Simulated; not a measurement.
# Magnetic transition of RbMnF₃ from computed couplings

RbMnF₃ (space group Pm3̄m, No. 221); a = 4.232 Å. Exchange couplings were computed with LDA+U (a plane-wave cutoff of 420 eV and 3 × 6 × 6 k-points for the magnetic cell of 10 atoms), with U = 4 eV on Mn d, in the antiferromagnetic state. A classical Heisenberg model with these couplings (pairs out to 6.0 Å, 768 spins in a periodic cell) was then sampled by Monte Carlo. The order parameter is 1 when all spins follow the pattern of the state that the couplings come from.

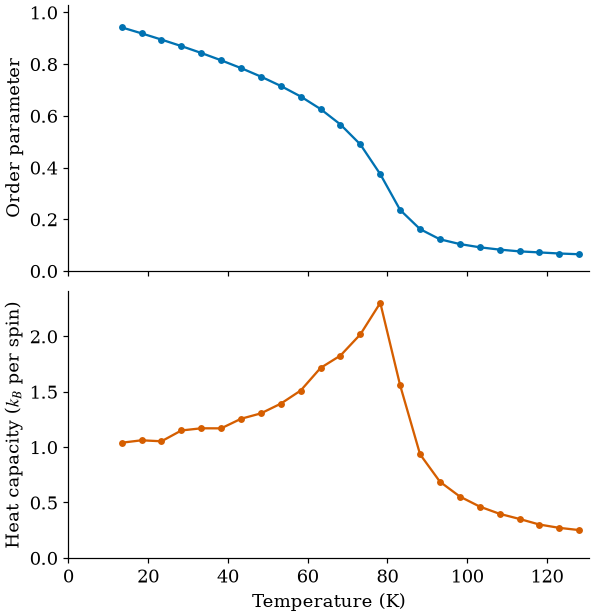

## Questions

1. Read the transition temperature off the plots.
2. Mean-field theory with the same couplings gives 111 K. How far is that from the simulation, and why?

## Answers

1. The heat capacity is highest at 78 K, and the order parameter falls through one half at 73 K.
2. It lies 42 % above the peak. Mean-field theory leaves out fluctuations; the small cell also moves the peak down by a few per cent.

The heat capacity tends to about 1 k_B per spin at low temperature, as it must for classical spins; real, quantum spins freeze out and it goes to zero. The measured Néel temperature is about 83.5 K (arXiv:2110.13026); the peak computed here lies 6 % below it. The cell is a computed one from the Materials Project, not a measured one.

Cost of the run (SCF, exchange couplings and bands, from a saved state, LDA+U, spin-polarised, RbMnF3, 10 atoms, k-mesh 3×6×6, cutoff 420 eV): 3.2 min of wall time on 4 threads of Arm Neoverse V1, shared host. The earlier runs whose files it reads are not counted.
